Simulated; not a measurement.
# Preparing Al2O3 (R-3c) as a host crystal, part 3 of 3

Aim: the runs on the perfect crystal Al2O3 (R-3c) that a defect calculation needs first.

Plane-wave PAW DFT, PBEsol; relaxation of the host's cell and atoms (the session's first sound run).

So far. Step 3 (Dielectric tensors of the host): The principal values of the electronic dielectric tensor are 3.26, 3.30 and 3.30. The principal values of the static dielectric tensor are 9.72, 9.72 and 11.81.

## Step 7: Defect free supercell relaxed from displaced atoms

This step: plane-wave PAW DFT, PBEsol; relaxation of the defect-free supercell from random displacements, a test of the host's stability.

Contents of pristine.rattled/input.yaml:

```yaml
crystal:
  lattice:
    - [4.7738674274, 2.7561936443, 8.6765380597]
    - [-4.7738674274, 2.7561936443, 8.6765380597]
    - [0.0, -5.5123872885, 8.6765380597]
  atoms:
    - { symbol: Al, position: [0.323960443, 0.323960443, 0.323960443] }
    - { symbol: Al, position: [0.426039557, 0.426039557, 0.426039557] }
    - { symbol: Al, position: [0.073960443, 0.073960443, 0.073960443] }
    - { symbol: Al, position: [0.176039557, 0.176039557, 0.176039557] }
    - { symbol: O, position: [0.2220701173, 0.0279298827, 0.375] }
    - { symbol: O, position: [0.4720701173, 0.125, 0.2779298827] }
    - { symbol: O, position: [0.0279298827, 0.375, 0.2220701173] }
    - { symbol: O, position: [0.375, 0.2220701173, 0.0279298827] }
    - { symbol: O, position: [0.125, 0.2779298827, 0.4720701173] }
    - { symbol: O, position: [0.2779298827, 0.4720701173, 0.125] }
    - { symbol: Al, position: [0.323960443, 0.323960443, 0.823960443] }
    - { symbol: Al, position: [0.426039557, 0.426039557, 0.926039557] }
    - { symbol: Al, position: [0.073960443, 0.073960443, 0.573960443] }
    - { symbol: Al, position: [0.176039557, 0.176039557, 0.676039557] }
    - { symbol: O, position: [0.2220701173, 0.0279298827, 0.875] }
    - { symbol: O, position: [0.4720701173, 0.125, 0.7779298827] }
    - { symbol: O, position: [0.0279298827, 0.375, 0.7220701173] }
    - { symbol: O, position: [0.375, 0.2220701173, 0.5279298827] }
    - { symbol: O, position: [0.125, 0.2779298827, 0.9720701173] }
    - { symbol: O, position: [0.2779298827, 0.4720701173, 0.625] }
    - { symbol: Al, position: [0.323960443, 0.823960443, 0.323960443] }
    - { symbol: Al, position: [0.426039557, 0.926039557, 0.426039557] }
    - { symbol: Al, position: [0.073960443, 0.573960443, 0.073960443] }
    - { symbol: Al, position: [0.176039557, 0.676039557, 0.176039557] }
    - { symbol: O, position: [0.2220701173, 0.5279298827, 0.375] }
    - { symbol: O, position: [0.4720701173, 0.625, 0.2779298827] }
    - { symbol: O, position: [0.0279298827, 0.875, 0.2220701173] }
    - { symbol: O, position: [0.375, 0.7220701173, 0.0279298827] }
    - { symbol: O, position: [0.125, 0.7779298827, 0.4720701173] }
    - { symbol: O, position: [0.2779298827, 0.9720701173, 0.125] }
    - { symbol: Al, position: [0.323960443, 0.823960443, 0.823960443] }
    - { symbol: Al, position: [0.426039557, 0.926039557, 0.926039557] }
    - { symbol: Al, position: [0.073960443, 0.573960443, 0.573960443] }
    - { symbol: Al, position: [0.176039557, 0.676039557, 0.676039557] }
    - { symbol: O, position: [0.2220701173, 0.5279298827, 0.875] }
    - { symbol: O, position: [0.4720701173, 0.625, 0.7779298827] }
    - { symbol: O, position: [0.0279298827, 0.875, 0.7220701173] }
    - { symbol: O, position: [0.375, 0.7220701173, 0.5279298827] }
    - { symbol: O, position: [0.125, 0.7779298827, 0.9720701173] }
    - { symbol: O, position: [0.2779298827, 0.9720701173, 0.625] }
    - { symbol: Al, position: [0.823960443, 0.323960443, 0.323960443] }
    - { symbol: Al, position: [0.926039557, 0.426039557, 0.426039557] }
    - { symbol: Al, position: [0.573960443, 0.073960443, 0.073960443] }
    - { symbol: Al, position: [0.676039557, 0.176039557, 0.176039557] }
    - { symbol: O, position: [0.7220701173, 0.0279298827, 0.375] }
    - { symbol: O, position: [0.9720701173, 0.125, 0.2779298827] }
    - { symbol: O, position: [0.5279298827, 0.375, 0.2220701173] }
    - { symbol: O, position: [0.875, 0.2220701173, 0.0279298827] }
    - { symbol: O, position: [0.625, 0.2779298827, 0.4720701173] }
    - { symbol: O, position: [0.7779298827, 0.4720701173, 0.125] }
    - { symbol: Al, position: [0.823960443, 0.323960443, 0.823960443] }
    - { symbol: Al, position: [0.926039557, 0.426039557, 0.926039557] }
    - { symbol: Al, position: [0.573960443, 0.073960443, 0.573960443] }
    - { symbol: Al, position: [0.676039557, 0.176039557, 0.676039557] }
    - { symbol: O, position: [0.7220701173, 0.0279298827, 0.875] }
    - { symbol: O, position: [0.9720701173, 0.125, 0.7779298827] }
    - { symbol: O, position: [0.5279298827, 0.375, 0.7220701173] }
    - { symbol: O, position: [0.875, 0.2220701173, 0.5279298827] }
    - { symbol: O, position: [0.625, 0.2779298827, 0.9720701173] }
    - { symbol: O, position: [0.7779298827, 0.4720701173, 0.625] }
    - { symbol: Al, position: [0.823960443, 0.823960443, 0.323960443] }
    - { symbol: Al, position: [0.926039557, 0.926039557, 0.426039557] }
    - { symbol: Al, position: [0.573960443, 0.573960443, 0.073960443] }
    - { symbol: Al, position: [0.676039557, 0.676039557, 0.176039557] }
    - { symbol: O, position: [0.7220701173, 0.5279298827, 0.375] }
    - { symbol: O, position: [0.9720701173, 0.625, 0.2779298827] }
    - { symbol: O, position: [0.5279298827, 0.875, 0.2220701173] }
    - { symbol: O, position: [0.875, 0.7220701173, 0.0279298827] }
    - { symbol: O, position: [0.625, 0.7779298827, 0.4720701173] }
    - { symbol: O, position: [0.7779298827, 0.9720701173, 0.125] }
    - { symbol: Al, position: [0.823960443, 0.823960443, 0.823960443] }
    - { symbol: Al, position: [0.926039557, 0.926039557, 0.926039557] }
    - { symbol: Al, position: [0.573960443, 0.573960443, 0.573960443] }
    - { symbol: Al, position: [0.676039557, 0.676039557, 0.676039557] }
    - { symbol: O, position: [0.7220701173, 0.5279298827, 0.875] }
    - { symbol: O, position: [0.9720701173, 0.625, 0.7779298827] }
    - { symbol: O, position: [0.5279298827, 0.875, 0.7220701173] }
    - { symbol: O, position: [0.875, 0.7220701173, 0.5279298827] }
    - { symbol: O, position: [0.625, 0.7779298827, 0.9720701173] }
    - { symbol: O, position: [0.7779298827, 0.9720701173, 0.625] }
basis:
  ecutwfc: 420
  xc_grid: 2
hamiltonian:
  xc: pbesol
kpoints:
  mp_grid: { grid: [1, 1, 1], shift: [0.25, 0.25, 0.25] }
scf:
  occupations: { method: fermi_dirac, width: 0.01 }
  max_iter: 80
output:
  forces: true
relax:
  f_tol: 0.01
  max_steps: 120
  random_displacement: { amplitude: 0.08, seed: 6175 }
checkpoint:
  write: "../pristine.rattled.run"
  compress: false
  write_wavefunctions: false
  write_every: 100000
```

Started as:

```console
$ dft run input.yaml --threads 8 --pin off --max-ram 22609MiB --backend cpu --events-out ev --progress --plain --runs-dir out
```

Numbers of over 12 decimals in the logs are rounded to 6 here.

What it wrote:

```text
[...]
Crystal: 80 atoms, lattice volume = 684.980 Å³
Basis set: ecut = 420 eV, 13367 PW (Γ), exchange–correlation on 144×144×144 points (8 copies of the dense FFT grid, shifted against one another)
Bands: 272, of which v1, the nominal top of the filled ones, is band 192 counted from 1 (191 counted from 0)
Symmetry: 1 space group operations
k-points: 1
[...]
SCF iter   1: F=—  HF=-43825.870467 eV  |F-HF|=—  |Δ(HF+E_count)|=         —  Δρ=1.56e-2  dr2=1.25e0  ethr=1.77e-3  ⟨swp⟩=6.0  Hψ=1205  notcnv=0  defer=70
[...]
SCF iter   6: F=-43825.486026 eV  HF=-43825.486027 eV  |F-HF|=4.49e-7  |Δ(HF+E_count)|=   1.08e-5  Δρ=1.85e-5  dr2=1.34e-6  ethr=6.51e-10  ⟨swp⟩=4.0  Hψ=804  notcnv=0
SCF 1 converged in 6 iterations: F = -43825.486026 eV  dr2 = 1.34e-6
[...]
relax step   1: F+E_penalty+E_count = -43825.48602615 eV  Δ(F+E_penalty+E_count) = +0.000e0 eV  max|allowed force component| = 2.878e0 eV/Å  Δτ_max = 0.0000 Å  (6 SCF iters, dr2 threshold 2.50e-6 eV, accepted)
[...]
relax step   2: F+E_penalty+E_count = -43828.47200954 eV  Δ(F+E_penalty+E_count) = -2.986e0 eV  max|allowed force component| = 1.973e0 eV/Å  Δτ_max = 0.0587 Å  (6 SCF iters, dr2 threshold 1.00e-4 eV, accepted)
relax step   3: F+E_penalty+E_count = -43830.46615764 eV  Δ(F+E_penalty+E_count) = -1.994e0 eV  max|allowed force component| = 5.786e-2 eV/Å  Δτ_max = 0.0786 Å  (6 SCF iters, dr2 threshold 1.00e-4 eV, accepted)
relax step   4: F+E_penalty+E_count = -43830.46616624 eV  Δ(F+E_penalty+E_count) = -8.602e-6 eV  max|allowed force component| = 5.823e-2 eV/Å  Δτ_max = 0.0000 Å  (4 SCF iters, accepted)
relax step   5: F+E_penalty+E_count = -43830.46726889 eV  Δ(F+E_penalty+E_count) = -1.103e-3 eV  max|allowed force component| = 5.923e-4 eV/Å  Δτ_max = 0.0043 Å  (5 SCF iters, dr2 threshold 2.12e-7 eV, accepted)
[...]
SCF iter   2: F=-43830.467269 eV  HF=-43830.467269 eV  |F-HF|=9.17e-10  |Δ(HF+E_count)|=   7.53e-5  Δρ=1.01e-6  dr2=7.13e-9  ethr=8.47e-12  ⟨swp⟩=3.0  Hψ=660  notcnv=0
SCF 6 converged in 2 iterations: F = -43830.467269 eV  dr2 = 7.13e-9
relax step   6: F+E_penalty+E_count = -43830.46726890 eV  Δ(F+E_penalty+E_count) = -1.080e-8 eV  max|allowed force component| = 5.826e-4 eV/Å  Δτ_max = 0.0000 Å  (2 SCF iters, accepted)
SCF converged after 2 iterations
Free energy (F): -43830.467269 eV
[...]
Internal energy: -43830.467269 eV  (E = F + TS)
E sigma→0 (E₀):  -43830.467269 eV
Fermi energy:    10.686558 eV
[...]
--- Forces (eV/Å), atoms counted from 1 ---
  atom   1  Al     0.00010404    -0.00004349    -0.00017757
  atom   2  Al    -0.00041136    -0.00007880    -0.00036105
  atom   3  Al    -0.00008613    -0.00018089     0.00001463
  atom   4  Al    -0.00028085     0.00043215    -0.00010822
  atom   5  O      0.00008277     0.00009230    -0.00013287
  atom   6  O      0.00012821     0.00030005    -0.00003353
  atom   7  O     -0.00006514    -0.00011181    -0.00001869
  atom   8  O      0.00011250    -0.00030563     0.00013134
  atom   9  O     -0.00010491    -0.00003548    -0.00013651
  atom  10  O     -0.00025982     0.00031890    -0.00019082
  atom  11  Al     0.00020170     0.00025928    -0.00015658
  atom  12  Al     0.00013186     0.00008043    -0.00013377
  atom  13  Al     0.00015903    -0.00005133     0.00000953
  atom  14  Al     0.00020360     0.00009980    -0.00056298
  atom  15  O     -0.00044954     0.00019867     0.00028526
  atom  16  O     -0.00002369    -0.00032411     0.00051661
  atom  17  O     -0.00032570    -0.00006382    -0.00003162
  atom  18  O     -0.00010623     0.00022692     0.00024602
  atom  19  O      0.00008846    -0.00035491     0.00005759
  atom  20  O     -0.00002092    -0.00002836     0.00006462
  atom  21  Al     0.00020329    -0.00018051    -0.00008167
  atom  22  Al     0.00038881    -0.00016643     0.00001661
  atom  23  Al    -0.00001978     0.00027196    -0.00056341
  atom  24  Al    -0.00010199    -0.00013675    -0.00033609
  atom  25  O      0.00005188     0.00002182     0.00005028
  atom  26  O     -0.00019121    -0.00004902    -0.00000866
  atom  27  O     -0.00006943     0.00033036     0.00030597
  atom  28  O     -0.00020959    -0.00008655    -0.00021066
  atom  29  O      0.00005956    -0.00005418     0.00040114
  atom  30  O      0.00011496     0.00034542     0.00016816
  atom  31  Al     0.00019880    -0.00015413    -0.00017146
  atom  32  Al    -0.00011131     0.00043530    -0.00001530
  atom  33  Al    -0.00024752    -0.00043044    -0.00018444
  atom  34  Al    -0.00016966    -0.00029354     0.00031924
  atom  35  O      0.00010422     0.00051738    -0.00008684
  atom  36  O     -0.00026305    -0.00031886     0.00038631
  atom  37  O      0.00000919     0.00005919    -0.00019171
  atom  38  O      0.00003211     0.00001012     0.00030909
  atom  39  O      0.00003859     0.00018361    -0.00016863
  atom  40  O     -0.00008802     0.00022274     0.00014954
[...]
atom  69  O     -0.00007440     0.00008605     0.00011434
  atom  70  O      0.00015133     0.00007175     0.00017546
  atom  71  Al     0.00029385     0.00013807    -0.00021289
  atom  72  Al    -0.00030269    -0.00014851    -0.00028584
  atom  73  Al     0.00015135     0.00000478     0.00006245
  atom  74  Al     0.00010356     0.00019336    -0.00032446
  atom  75  O      0.00001651    -0.00010395    -0.00000408
  atom  76  O      0.00007530     0.00006954     0.00000607
  atom  77  O     -0.00000371    -0.00034058     0.00034579
  atom  78  O     -0.00051142     0.00002867     0.00054795
  atom  79  O      0.00011491     0.00008265    -0.00006618
  atom  80  O     -0.00032315     0.00023582     0.00015716
  max |Σ_I F_I| component: 1.39e-5 eV/Å
--- Relaxed structure (6 steps of the walk, 6 accepted, 0 SCFs on fresh bases) ---
  F+E_penalty+E_count = -43830.46726890 eV   max|allowed force component| = 5.826e-4 eV/Å
  atoms:
    - { symbol: Al, position: [0.323891, 0.323736, 0.323639] }
    - { symbol: Al, position: [0.425988, 0.425822, 0.425725] }
    - { symbol: Al, position: [0.073890, 0.073734, 0.073635] }
    - { symbol: Al, position: [0.175981, 0.175821, 0.175728] }
    - { symbol: O, position: [0.221962, 0.027751, 0.374683] }
    - { symbol: O, position: [0.471962, 0.124781, 0.277654] }
    - { symbol: O, position: [0.027908, 0.374778, 0.221709] }
    - { symbol: O, position: [0.374935, 0.221810, 0.027647] }
    - { symbol: O, position: [0.124937, 0.277750, 0.471713] }
    - { symbol: O, position: [0.277908, 0.471807, 0.124685] }
    - { symbol: Al, position: [0.323890, 0.323734, 0.823638] }
    - { symbol: Al, position: [0.425976, 0.425828, 0.925726] }
    - { symbol: Al, position: [0.073891, 0.073737, 0.573637] }
    - { symbol: Al, position: [0.175981, 0.175826, 0.675730] }
    - { symbol: O, position: [0.221968, 0.027741, 0.874684] }
    - { symbol: O, position: [0.471964, 0.124779, 0.777645] }
    - { symbol: O, position: [0.027911, 0.374778, 0.721712] }
    - { symbol: O, position: [0.374937, 0.221806, 0.527652] }
    - { symbol: O, position: [0.124938, 0.277748, 0.971708] }
    - { symbol: O, position: [0.277907, 0.471810, 0.624680] }
    - { symbol: Al, position: [0.323888, 0.823735, 0.323637] }
    - { symbol: Al, position: [0.425977, 0.925829, 0.425724] }
    - { symbol: Al, position: [0.073889, 0.573737, 0.073643] }
    - { symbol: Al, position: [0.175987, 0.675824, 0.175726] }
    - { symbol: O, position: [0.221970, 0.527748, 0.374680] }
    - { symbol: O, position: [0.471970, 0.624779, 0.277650] }
    - { symbol: O, position: [0.027903, 0.874777, 0.221711] }
    - { symbol: O, position: [0.374942, 0.721806, 0.027650] }
    - { symbol: O, position: [0.124933, 0.777750, 0.471707] }
    - { symbol: O, position: [0.277900, 0.971807, 0.124685] }
    - { symbol: Al, position: [0.323893, 0.823734, 0.823633] }
    - { symbol: Al, position: [0.425980, 0.925821, 0.925730] }
    - { symbol: Al, position: [0.073896, 0.573735, 0.573631] }
    - { symbol: Al, position: [0.175979, 0.675824, 0.675726] }
    - { symbol: O, position: [0.221959, 0.527750, 0.874687] }
    - { symbol: O, position: [0.471965, 0.624779, 0.777646] }
    - { symbol: O, position: [0.027907, 0.874781, 0.721712] }
    - { symbol: O, position: [0.374933, 0.721810, 0.527647] }
    - { symbol: O, position: [0.124937, 0.777749, 0.971716] }
    - { symbol: O, position: [0.277904, 0.971807, 0.624682] }
    - { symbol: Al, position: [0.823895, 0.323739, 0.323627] }
    - { symbol: Al, position: [0.925983, 0.425820, 0.425729] }
    - { symbol: Al, position: [0.573890, 0.073742, 0.073634] }
    - { symbol: Al, position: [0.675979, 0.175822, 0.175731] }
    - { symbol: O, position: [0.721964, 0.027743, 0.374685] }
    - { symbol: O, position: [0.971960, 0.124782, 0.277648] }
    - { symbol: O, position: [0.527908, 0.374778, 0.221710] }
    - { symbol: O, position: [0.874934, 0.221808, 0.027651] }
    - { symbol: O, position: [0.624939, 0.277747, 0.471706] }
    - { symbol: O, position: [0.777910, 0.471814, 0.124672] }
    - { symbol: Al, position: [0.823889, 0.323736, 0.823639] }
    - { symbol: Al, position: [0.925985, 0.425825, 0.925723] }
    - { symbol: Al, position: [0.573890, 0.073728, 0.573639] }
    - { symbol: Al, position: [0.675983, 0.175828, 0.675717] }
    - { symbol: O, position: [0.721967, 0.027758, 0.874674] }
    - { symbol: O, position: [0.971968, 0.124782, 0.777651] }
    - { symbol: O, position: [0.527901, 0.374783, 0.721707] }
    - { symbol: O, position: [0.874939, 0.221811, 0.527646] }
    - { symbol: O, position: [0.624931, 0.277752, 0.971713] }
    - { symbol: O, position: [0.777906, 0.471808, 0.624681] }
    - { symbol: Al, position: [0.823893, 0.823730, 0.323635] }
    - { symbol: Al, position: [0.925975, 0.925825, 0.425725] }
    - { symbol: Al, position: [0.573896, 0.573734, 0.073634] }
    - { symbol: Al, position: [0.675977, 0.675834, 0.175726] }
    - { symbol: O, position: [0.721968, 0.527752, 0.374675] }
    - { symbol: O, position: [0.971966, 0.624775, 0.277653] }
    - { symbol: O, position: [0.527901, 0.874787, 0.221707] }
    - { symbol: O, position: [0.874932, 0.721819, 0.027652] }
    - { symbol: O, position: [0.624934, 0.777748, 0.471708] }
    - { symbol: O, position: [0.777903, 0.971811, 0.124681] }
    - { symbol: Al, position: [0.823889, 0.823740, 0.823638] }
    - { symbol: Al, position: [0.925985, 0.925826, 0.925726] }
    - { symbol: Al, position: [0.573889, 0.573737, 0.573632] }
    - { symbol: Al, position: [0.675982, 0.675822, 0.675725] }
    - { symbol: O, position: [0.721968, 0.527750, 0.874678] }
    - { symbol: O, position: [0.971965, 0.624783, 0.777650] }
    - { symbol: O, position: [0.527906, 0.874776, 0.721707] }
    - { symbol: O, position: [0.874940, 0.721799, 0.527647] }
    - { symbol: O, position: [0.624934, 0.777754, 0.971711] }
    - { symbol: O, position: [0.777906, 0.971804, 0.624682] }
```

Wall time 25 s (8 threads of Arm Neoverse V2, shared host); peak memory 1.3 GiB.

The steps of the relaxation:

```
step  energy less that of the first step (eV)  largest force component (eV/Å)
   1                                   0.0000                          2.8776
   2                                  -2.9860                          1.9732
   3                                  -4.9801                          0.0579
   4                                  -4.9801                          0.0582
   5                                  -4.9812                          0.0006
   6                                  -4.9812                          0.0006
```

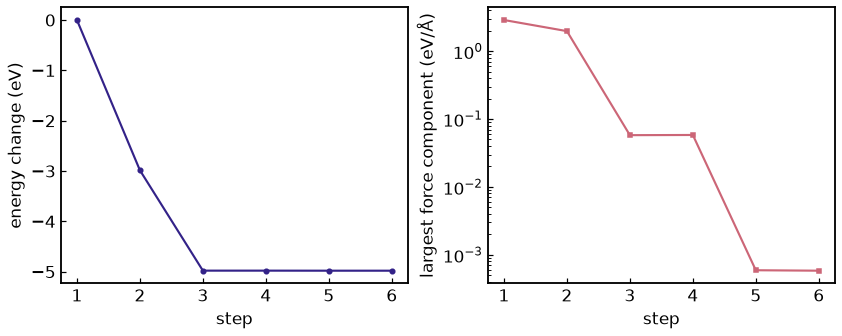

Energy and largest force along the relaxation.

The relaxation ends 62 meV an atom lower than the displaced start, with a largest force component of 5.8e-4 eV/Å.

## Step 8: Summary of results

```yaml
primitive_cell_vectors_lengths: 5.140, 5.140, 5.140 Å
electronic_dielectric_constant: principal values (3.26, 3.30, 3.30)
static_dielectric_constant: principal values (9.72, 9.72, 11.81)
gap_on_the_k_mesh_of_the_response_run_pbesol: 6.03 eV
supercell_relaxed_in_its_symmetry_less_the_displaced_and_relaxed_one: 0.000 eV
energy_an_atom_at_one_point_at_less_that_on_the_dense_mesh: 0.004 eV
```

Step 7: The energy fell by 4.981 eV from the randomly displaced start; the atoms end within 0.005 Å of the sites as typed, once the mean shift is taken out. The displaced cell ends within 0.01 eV of the symmetric one relaxed in its symmetry, so no lower structure shows in this supercell. The k-mesh can miss the band edges, so this gap is an upper bound at this level. All at zero temperature.

[Logs are printed without paths, hosts, clocks, repeated set-up lines and the standing remarks that a program may print on its own settings, such as how far it seeks lower states.]

[Hosts, paths, dates, database ids (printed as entryN), source tags and the programs' standing remarks are cut or masked in the printed files.]

[Runs of the host that timed out are not shown.]

[For some hosts the program warned that the k-mesh of the response run may be too coarse for force constants and the static dielectric constant; such warnings are not always shown.]
